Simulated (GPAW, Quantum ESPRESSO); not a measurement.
Consider SnP (Fm-3m).

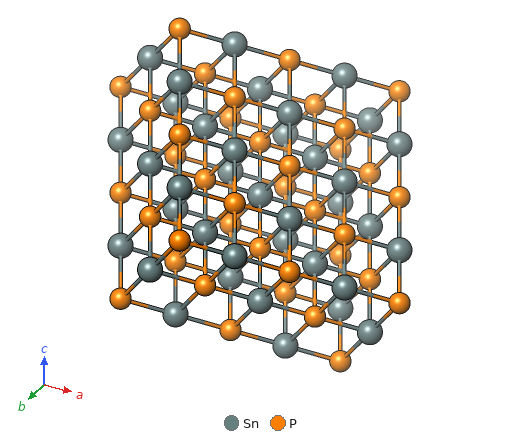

The structure (tin teal, phosphorus orange). 2×1×2 conventional cells are drawn. Some periodic images of atoms are drawn too.

```cif
data_structure
_symmetry_space_group_name_H-M 'P 1'
_symmetry_Int_Tables_number 1
_cell_length_a 3.9306
_cell_length_b 3.9306
_cell_length_c 3.9306
_cell_angle_alpha 60.000
_cell_angle_beta 60.000
_cell_angle_gamma 60.000
_cell_volume 42.94
loop_
_atom_site_label
_atom_site_type_symbol
_atom_site_fract_x
_atom_site_fract_y
_atom_site_fract_z
_atom_site_occupancy
Sn1 Sn 0.50000 0.50000 0.50000 1
P2 P 0.00000 0.00000 0.00000 1
```

Absorber: atom 1, with 6 P at 2.78 Å (octahedral, site symmetry m-3m). Method: Quantum ESPRESSO XSpectra, LDA, excited-electron core hole (neutral cell), 8-atom cell with 5.6 Å between holes, 4×4×4 k points, dipole transitions, Lorentzian half width 4.25 eV (not a setting of the program: the run's 0.4 eV curve was folded afterwards with a further Lorentzian).

**Question.** Where do the maxima of the Sn K edge fall?

Main maxima up to 30 eV above the zero (height): 5.4 eV (1.10). A K edge sees empty p states on the absorber. 

The Sn K spectrum (energy from the energy zero of the input (xe0, at the border of filled and empty states); intensity scaled to a mean of 1 over the first 20 eV; folded afterwards to Lorentzian half width 4.25 eV; the points at xe0, where the cut of filled states can leave a spike, are interpolated):

| E (eV) | intensity |
| --- | --- |
| -2.0 | 0.47 |
| -0.5 | 0.63 |
| 1.0 | 0.81 |
| 2.5 | 0.98 |
| 4.0 | 1.08 |
| 5.5 | 1.10 |
| 7.0 | 1.07 |
| 8.5 | 1.03 |
| 10.0 | 1.00 |
| 11.5 | 1.00 |
| 13.0 | 1.00 |
| 14.5 | 1.00 |
| 16.0 | 1.01 |
| 17.5 | 1.00 |
| 19.0 | 0.98 |
| 20.5 | 0.95 |
| 22.0 | 0.94 |
| 23.5 | 0.95 |
| 25.0 | 0.98 |
| 26.5 | 1.03 |
| 28.0 | 1.06 |
| 29.5 | 1.08 |
| 31.0 | 1.10 |

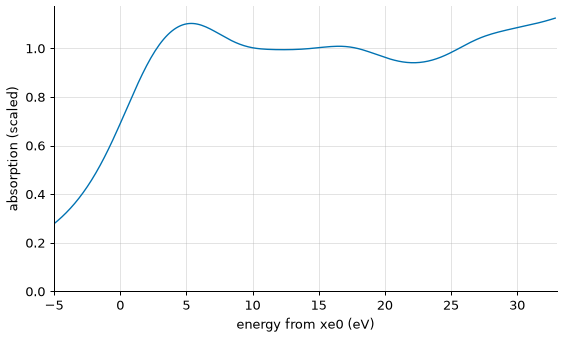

The Sn K edge.

The primitive cell holds an odd number of electrons, so a spin-paired run has to come out metallic; that is right for a metal, but some such compounds are magnetic or distorted insulators. The holes are only 5.6 Å apart, so the shape is probably not converged with cell size; no larger cell was run here. Lifetime broadening is put in by hand, and intensities beyond about 20 eV depend on it and on the partial waves. The structure is a computed Materials Project entry and may be a hypothetical form.

Run times and hardware (LDA, SnP, cutoff 47 Ry), all on 4 MPI ranks of Arm Neoverse V2, shared host:

| program | run | atoms | k-mesh | core hole | wall time |
| --- | --- | --- | --- | --- | --- |
| Quantum ESPRESSO's pw.x | SCF | 2 | 8×8×8 | – | 3.8 s |
| Quantum ESPRESSO's pw.x | SCF | 8 | 5×5×5 | XCH | 21 s |
| Quantum ESPRESSO's xspectra.x | absorption spectrum | 8 | 4×4×4 | XCH | 43 s |

Each time is that of one step. Some steps read the files of earlier runs, which need not all be listed here.

[Banner, clock and machine lines of the logs are left out without a mark of their own.]

[Logs are printed without paths, hosts, clocks, repeated set-up lines and the standing remarks that a program may print on its own settings, such as how far it seeks lower states.]

[Hosts, paths, dates, database ids (printed as entryN), source tags and the programs' standing remarks are cut or masked in the printed files.]

[Lists of maxima count a maximum above −3 eV only where it reaches 4 % of the highest in the window and stands out from its surroundings by 2 % of it (1.5 % where it reaches 55 %); shoulders and weaker maxima are passed over, and of the rest the first, up to two pre-edge ones and the few strongest are named.]

[This study's Quantum ESPRESSO runs used version 7.5.]
